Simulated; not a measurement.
# NaNO₃: projected density of states

NaNO₃, trigonal, space group R32 (No. 155); a = 5.007 Å and c = 8.581 Å. Computed with LDA (a plane-wave cutoff of 1440 eV and 6 × 6 × 6 k-points); the density of states was taken on 12 × 12 × 12 k-points. Zero is the top of the valence band.

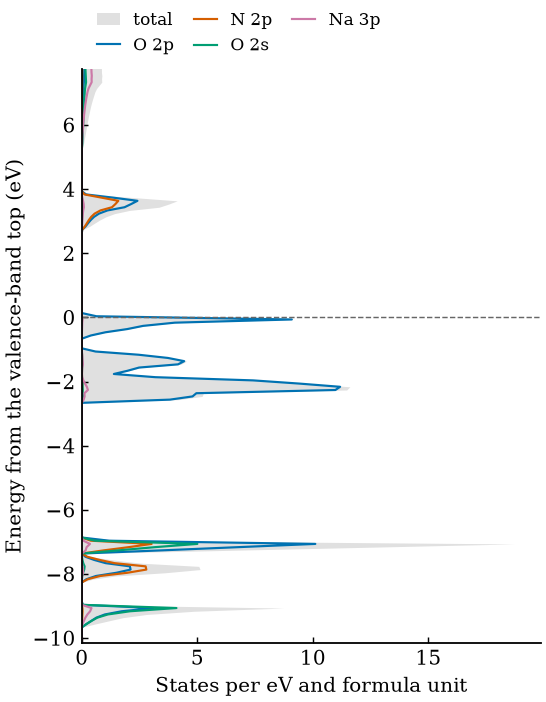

At the top of the valence band, within 1 eV of its edge, the states are O 2p alone. Above the gap of 2.7 eV, the first 1.5 eV of empty states are a mix of O 2p (56 %) and N 2p (39 %). The highest peak of filled states in the plot, at about −7.1 eV, is a mix of O 2p (54 %), O 2s (26 %) and N 2p (16 %). Four groups of filled states stand apart in the plot, at least 0.5 eV from each other: 2 electrons per formula unit between −0.6 and 0.0 eV (O 2p leads), 8 electrons per formula unit between −2.6 and −1.1 eV (O 2p leads), 6 electrons per formula unit between −8.2 and −7.0 eV (O 2p leads) and 2 electrons per formula unit between −9.6 and −9.0 eV (O 2s and O 2p lead).

LDA as a rule gives too small a gap. The run says nothing on whether this crystal structure is the stable one.

The run (SCF, bands and DOS, LDA, NaNO3, 5 atoms, k-mesh 6×6×6, cutoff 1440 eV, dense mesh 12×12×12) took 94 s on 2 threads of Arm Neoverse V2, shared host.
